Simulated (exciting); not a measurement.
Consider Ca2NF, space group R-3m.

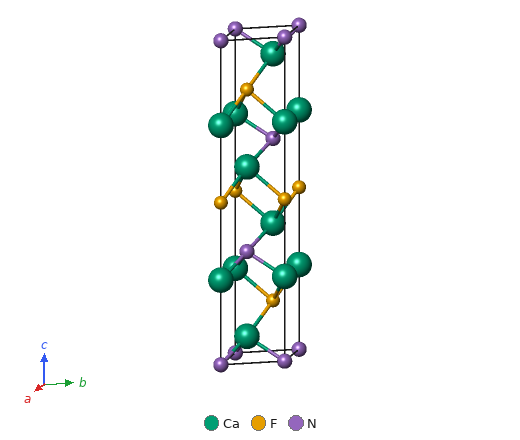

The structure (calcium teal, fluorine orange, nitrogen purple). Bonds to atoms that aren't drawn are left out. Some periodic images of atoms are drawn too.

```cif
data_structure
_symmetry_space_group_name_H-M 'P 1'
_symmetry_Int_Tables_number 1
_cell_length_a 6.1705
_cell_length_b 6.1705
_cell_length_c 6.1705
_cell_angle_alpha 33.372
_cell_angle_beta 33.372
_cell_angle_gamma 33.372
_cell_volume 63.30
loop_
_atom_site_label
_atom_site_type_symbol
_atom_site_fract_x
_atom_site_fract_y
_atom_site_fract_z
_atom_site_occupancy
Ca1 Ca 0.73860 0.73860 0.73860 1
Ca2 Ca 0.26140 0.26140 0.26140 1
F3 F 0.50000 0.50000 0.50000 1
N4 N 0.00000 0.00000 0.00000 1
```

Absorber: atom 1, with 3 N at 2.40 Å and 3 F at 2.63 Å (distorted octahedral, site symmetry 3m). Method: exciting, all-electron LAPW+lo, LDA, spinor conduction states, exchange and screened direct term (singlet BSE), 2×2×2 shifted k points, 30 conduction spinor bands, |G+q| up to 4.5 bohr⁻¹ (4.3 in the exchange term), full RPA screening with nempty = 58, Lorentzian half width 0.25 eV.

What does the Ca L₂,₃ spectrum look like, and is there a bound core exciton?

Bound core exciton? Yes on this mesh: the first bright state (over 5 % of the brightest) lies at -2.29 eV from the Kohn–Sham onset and at -3.06 eV from the lowest bare transition of its own mesh; weaker or dark states reach down to -2.64 eV. Maxima (height): -2.1 eV (0.34), -1.2 eV (1.00), 1.5 eV (0.44) and 2.3 eV (0.78).

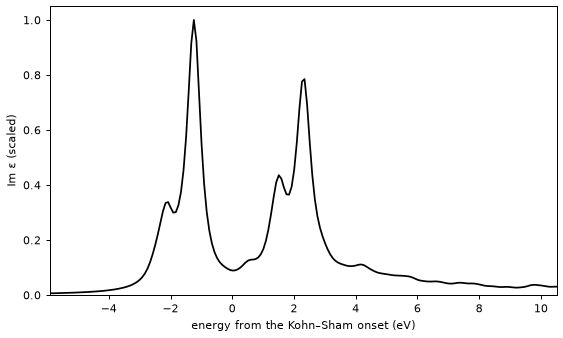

Energy from the Kohn–Sham onset, core level to the lowest empty state found on the meshes used; Im ε in relative units.

Binding energies aren't converged on 8 k points, and the weak maxima beyond the white lines are largely noise of the mesh. The multiplet shape isn't converged in the kernel cutoffs, and the cutoff of the direct term wasn't varied. Measured L₃ and L₂ lines of such d⁰ ions are about equally strong. The zero comes from the unshifted 4×4×4 ground-state mesh; it is exact only where the band minimum lies on that mesh. The Kohn–Sham onset, 326 eV, is no photon energy (tabulated edge of the element: 346.2 eV): the scale needs a rigid shift. Bands and screening come from semilocal DFT, whose small gap overscreens. Charge-transfer satellites and vibrations lie outside this two-particle theory. The structure is a Materials Project entry, computed there, and may be a hypothetical form.

Measured cost of this study's runs, whether or not they are used above (exciting, LDA, LAPW, spin-orbit, Ca2NF, 4 atoms), all on 8 MPI ranks of Arm Neoverse V1, shared host:

| run | k-mesh | empty bands | runs | wall time |
| --- | --- | --- | --- | --- |
| SCF | 4×4×4 | – | 2 | 60 to 66 s each |
| core-level BSE | 2×2×2 | 30 | 1 | 29 min |

Each time is that of one step. Some steps read the files of earlier runs, which need not all be listed here.

[Banner, clock and machine lines of the logs are left out without a mark of their own.]

[Logs are printed without paths, hosts, clocks, repeated set-up lines and the standing remarks that a program may print on its own settings, such as how far it seeks lower states.]

[Hosts, paths, dates, database ids (printed as entryN), source tags and the programs' standing remarks are cut or masked in the printed files.]
